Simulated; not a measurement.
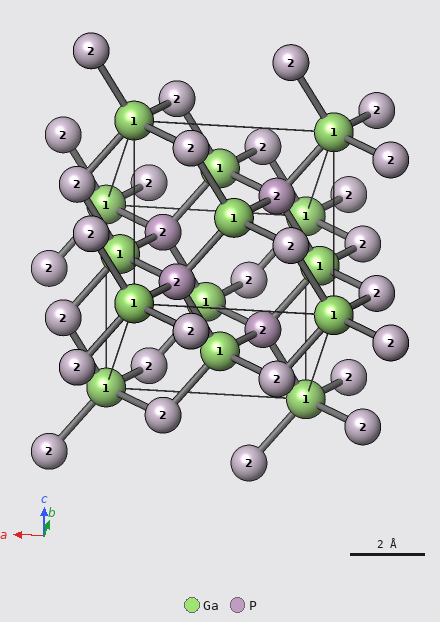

The structure as given in the input (ball-and-stick view of the cell 4 times as large as that of the calculation, set on its symmetry axes, seen at an oblique angle; neighbours outside the cell are drawn fainter; atoms are numbered from 1 in the order of the input).

Single-point calculation of GaP

GaP (F-43m, 2 atoms in the cell), computed with DFT r2SCAN, scalar-relativistic, plane waves, PAW, no spin polarisation.

The structure derives from a Materials Project entry. Figures and captions count atoms from 1; the log counts them from 0 in places.

Input file
```yaml
crystal:
  lattice:
    - [0.0, 2.72581249, 2.72581249]
    - [2.72581249, 0.0, 2.72581249]
    - [2.72581249, 2.72581249, 0.0]
  atoms:
    - { symbol: Ga, position: [0.0, 0.0, 0.0] }
    - { symbol: P, position: [0.75, 0.75, 0.75] }
basis:
  ecutwfc: 500
kpoints:
  mp_grid: { grid: [6, 6, 6] }
hamiltonian:
  xc: r2scan
scf:
  occupations: { method: gaussian, width: 0.1 }
output:
  forces: true
  stress: true
  eigenvalues: true
```

Command:
```bash
dft run input.yaml --threads 8 --pin off --max-ram 20480MiB --backend cpu --events-out ev --progress --plain --runs-dir out
```

What the program printed
```
Engine: dft, x86_64-unknown-linux-gnu
Pseudopotentials: kind: paw
Pseudopotential: Ga, paw, valence charge 13, recommended cutoff 500 eV (meta_gga), Ga.paw
Pseudopotential: P, paw, valence charge 5, recommended cutoff 500 eV (meta_gga), P.paw
Functional definition: r2SCAN
  parameter k0 = 0.174
  parameter k1 = 0.065
  parameter a1 = 4.9479
  exchange = r2scan_x(k0 = k0, k1 = k1, a1 = a1)
  correlation = r2scan_c
Crystal: 2 atoms, lattice volume = 40.506 Å³
Basis set: ecut = 500 eV, 965 PW (Γ), exchange–correlation on 120×120×120 points (64 copies of the dense FFT grid, shifted against one another)
Bands: 13, of which v1, the nominal top of the filled ones, is band 9 counted from 1 (8 counted from 0)
Symmetry: 24 space group operations
Space group: F-43m (ITA 216), of the structure as read, at distance tolerance 3.4e-5 Å
k-points: 16 of 216 (time reversal used)
Non-local potential: Ga, projectors of the file, l = 0: 2, l = 1: 2, l = 2: 3, l = 3: 1
Non-local potential: P, projectors of the file, l = 0: 2, l = 1: 2, l = 2: 2
PAW form: soft (Blöchl's): semilocal exchange-correlation on the pseudo side does not see the compensation charge
PAW frozen core: Ga, regenerated for the run's functional (the file was generated under x = pbe(κ = 0.804, μ = 0.2195149727645171), c = pbe(β = 0.06672455060314922))
PAW frozen core: P, regenerated for the run's functional (the file was generated under x = pbe(κ = 0.804, μ = 0.2195149727645171), c = pbe(β = 0.06672455060314922))
PAW one-centre angular grid: Ga, 590 points (default); XC on 160 Gauss nodes
PAW one-centre angular grid: P, 302 points (default); XC on 160 Gauss nodes
Initial density: superposition of atomic densities (neutral atoms: chi_scale 0, normalization atom), corrected by the library's trained network
Initial wavefunctions: pseudopotential atomic-orbital guess
Functional: x = r2scan, c = r2scan; τ floored in thin density (d = 2e-4 eV/Å³)
SCF iter   1: F=—  HF=-4550.460872 eV  |F-HF|=—  |Δ(HF+E_count)|=         —  Δρ=8.85e-3  dr2=1.77e-2  dr2_τ=7.47e-3  ethr=1.77e-3  ⟨swp⟩=5.4  Hψ=1305  notcnv=0
preconditioner: auto → none  [insulator: Δε(μ)=1.846 eV  Ē_g=16.397 eV  σ=0.100 eV  W_gap=1.00  n_scr=14 (ndim 8)  ℏωp=24.8 eV  f_vac=0.013  D(μ)=0.00/eV (n_scr^D=0)  ε∞_Penn≈3.3]
SCF iter   2: F=—  HF=-4550.472084 eV  |F-HF|=—  |Δ(HF+E_count)|=   1.12e-2  Δρ=2.35e-3  dr2=3.08e-3  dr2_τ=9.27e-5  ethr=9.85e-5  ⟨swp⟩=2.0  Hψ=544  notcnv=0
SCF iter   3: F=—  HF=-4550.470585 eV  |F-HF|=—  |Δ(HF+E_count)|=   1.50e-3  Δρ=1.76e-3  dr2=5.34e-4  dr2_τ=7.52e-6  ethr=1.71e-5  ⟨swp⟩=2.0  Hψ=357  notcnv=0
SCF iter   4: F=—  HF=-4550.470828 eV  |F-HF|=—  |Δ(HF+E_count)|=   2.43e-4  Δρ=2.57e-4  dr2=4.45e-5  dr2_τ=4.56e-7  ethr=2.97e-6  ⟨swp⟩=2.8  Hψ=349  notcnv=0
SCF iter   5: F=—  HF=-4550.470813 eV  |F-HF|=—  |Δ(HF+E_count)|=   1.44e-5  Δρ=9.00e-5  dr2=2.98e-6  dr2_τ=2.86e-8  ethr=2.47e-7  ⟨swp⟩=2.2  Hψ=275  notcnv=0
SCF iter   6: F=-4550.470813 eV  HF=-4550.470813 eV  |F-HF|=6.67e-8  |Δ(HF+E_count)|=   8.45e-7  Δρ=1.03e-5  dr2=4.34e-8  dr2_τ=3.37e-9  ethr=5.56e-10  ⟨swp⟩=5.1  Hψ=1269  notcnv=0
SCF 1 converged in 6 iterations: F = -4550.470813 eV  dr2 = 4.34e-8
  greatest PAW one-centre occupation: 0.993 electrons in one spin orbital (limit 2), on the Ga atom at site 0 (counted from 0), in its partial waves of l = 2
SCF converged after 6 iterations
Free energy (F): -4550.470813 eV
Harris-Foulkes:  -4550.470813 eV  (|F-HF|=6.67e-8)
Internal energy: -4550.470813 eV  (E = F + TS)
E sigma→0 (E₀):  -4550.470813 eV
Fermi energy:    7.850021 eV
--- Per-component energies (eV) ---
  E_band       = -67.700176
  E_kinetic    = 185.512178
  E_local      = -2203.188374  (includes V_loc(G=0)·N_el)
  E_nonlocal   = 460.487346
  E_hartree    = 1020.702834
  E_xc         = -120.983006
  E_vxc        = -124.820083  (∫ρ·V_xc dr)
  E_paw        = -2579.883765  (= ΣΔE_a)
  E_vpaw       = -433.113648  (= ΣTr[D̂ρ^β])
  E_aug_tail   = -0.000042  (compensation charges beyond the density's cutoff)
  E_vtau       = 6.011227  (kinetic-family band-sum trace: ∫τ·v_τ [+ j·A + Jᵃ·Aᵃ] dr)
  E_ewald      = -1312.374071
  E_core_change = -0.743912  (= ΣΔE_core)
  E_smearing   = -0.000000  (= −TS)
  E_closure    = 0.000000  (closes the sum)
  Σ components = -4550.470813   (vs F -4550.470813, Δ=0.00e0)
--- Forces (eV/Å), atoms counted from 1 ---
  atom   1  Ga    -0.00000000    -0.00000000    -0.00000000
  atom   2  P      0.00000000     0.00000000     0.00000000
  max |Σ_I F_I| component: 7.40e-17 eV/Å
--- Stress (GPa, compression-positive) ---
        0.016767       0.000000      -0.000000
       -0.000000       0.016767       0.000000
        0.000000       0.000000       0.016767
  P = ⅓ Tr σ = 0.0168 GPa (0.168 kbar)
--- Band table (eV; the first three rows and the last of 16) ---
  k-point 0: bands = ["-8.0964", "-8.0964", "-8.0964", "-7.9843", "-7.9843", "-6.1242", "6.8972", "6.8972", "6.8972", "9.2563", "11.0674", "11.0674", "11.0674"]
  k-point 1: bands = ["-8.1235", "-8.0880", "-8.0880", "-7.9841", "-7.9841", "-5.7491", "4.4849", "6.5109", "6.5109", "9.7210", "11.6424", "11.6424", "12.3720"]
  k-point 2: bands = ["-8.1694", "-8.0742", "-8.0742", "-7.9806", "-7.9806", "-4.7576", "1.5377", "5.9490", "5.9490", "9.1695", "12.0338", "12.0338", "15.0755"]
  k-point 15: bands = ["-8.2139", "-8.0461", "-8.0310", "-8.0064", "-7.9702", "-2.9588", "0.0976", "3.3921", "3.5156", "10.6789", "10.8828", "14.9524", "14.9952"]
```

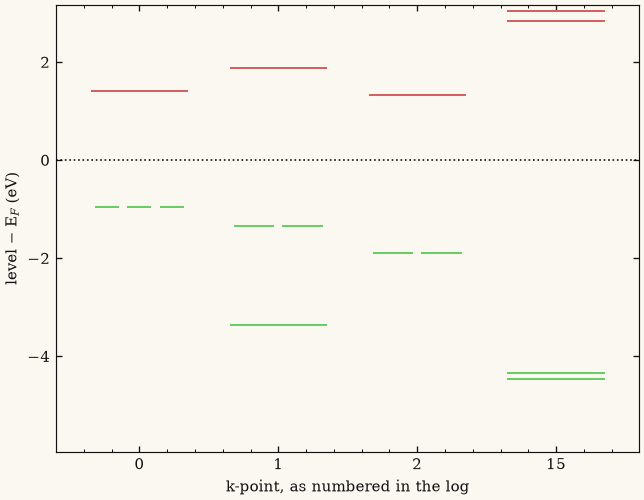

Kohn–Sham levels near the Fermi level (dotted) at the few k-points that the log prints; levels within 0.02 eV of each other stand side by side. Among these points the highest filled and lowest empty levels are 2.27 eV apart; the gap on the full mesh, 1.91 eV, has an edge at a point that isn't printed.

Key numbers

```csv
quantity,value
outcome,converged
space group (tolerance 0.01 Å),F-43m (216)
electrons treated,18
free energy,−4550.4708 eV
Fermi energy,7.850 eV
gap on the k-point mesh,1.91 eV
pressure,0.02 GPa
largest force (length of the vector),under 0.001 eV/Å
hardware,"8 threads of Intel Xeon @ 2.50GHz (Skylake/Cascade Lake), 189 GiB of memory available, shared host"
wall time,1.7 s (CPU time 6.1 s)
peak memory,0.48 GiB
```
